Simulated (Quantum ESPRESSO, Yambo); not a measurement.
CaS (Oldhamite), treated twice.

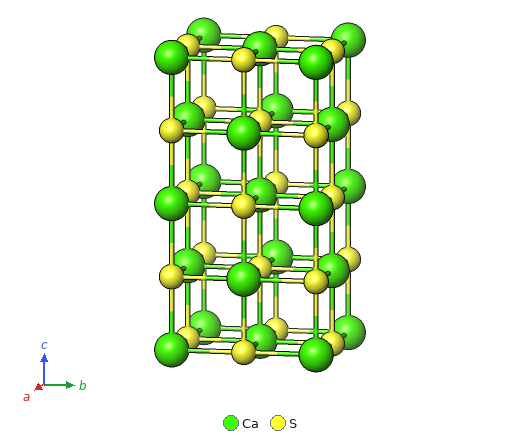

The structure (calcium green, sulfur yellow). 1×1×2 conventional cells are drawn. Some periodic images of atoms are drawn too.

The database entry behind the starting cell differs from later determinations by our own check (0.1 to 0.3 % short, probably kX units), so it need not match the best structure at ambient conditions.

It takes space group Fm-3m (No. 225, cubic). Conventional cell: a = 5.686 Å, b = 5.686 Å, c = 5.686 Å, α = 90.00°, β = 90.00°, γ = 90.00°. Nearest to Ca lie 6 S at 2.84 Å. S has 6 Ca at 2.84 Å nearest. Farther neighbours and most contacts between anions are not listed.

```
Ca S
1.0
     0.00000    2.84300    2.84300
     2.84300    0.00000    2.84300
     2.84300    2.84300    0.00000
Ca S
1 1
Direct
  0.00000 0.00000 0.00000
  0.50000 0.50000 0.50000
```

The cell and positions come from the Crystallography Open Database and are kept as given unless a step says otherwise.

The first (Yambo, G0W0 on PBE, norm-conserving files, 4×4×4 mesh, 229 bands, screening to 231.3 eV, Godby-Needs plasmon pole) moved the gap on the mesh from 2.35 eV to 4.30 eV.

What gap does the second give (Yambo, one-shot COHSEX on PBE, norm-conserving files, 4×4×4 mesh, 229 bands, screening to 231.3 eV, static)?

5.45 eV, that is +1.16 eV from the first. The static limit lacks the factor Z and usually overshoots.

In the one-shot COHSEX run levels were corrected at 2 k points alone, so a gap called «on the mesh» is the least over those, and an edge elsewhere would be missed.

The 4×4×4 mesh is coarse for this cell, which bears on the long-range parts of exchange and screening.

Measured cost of this study's runs, whether or not they are used above (PBE, CaS, 2 atoms, cutoff 56 Ry), all on 4 MPI ranks of Intel Xeon Platinum 8259CL at 2.50GHz (Skylake/Cascade Lake), shared host:

| program | run | k-mesh | bands | wall time |
| --- | --- | --- | --- | --- |
| Quantum ESPRESSO's pw.x | SCF | 6×6×6 | – | 5.8 s |
| Quantum ESPRESSO's pw.x | states at fixed density | 4×4×4 | 550 | 58 s |

Each time is that of one step. Some steps read the files of earlier runs, which need not all be listed here.

[Paths, hosts, dates, memory and timing lines, banners, echoed tables and standing remarks are left out of the program output.]

[Logs are printed without paths, hosts, clocks, repeated set-up lines and the standing remarks that a program may print on its own settings, such as how far it seeks lower states.]

[Runs of the session that timed out or met a known fault of the program may be left out.]

[Hosts, paths, dates, database ids (printed as entryN), source tags and the programs' standing remarks are cut or masked in the printed files.]

[This study's Quantum ESPRESSO runs used version 7.5.]
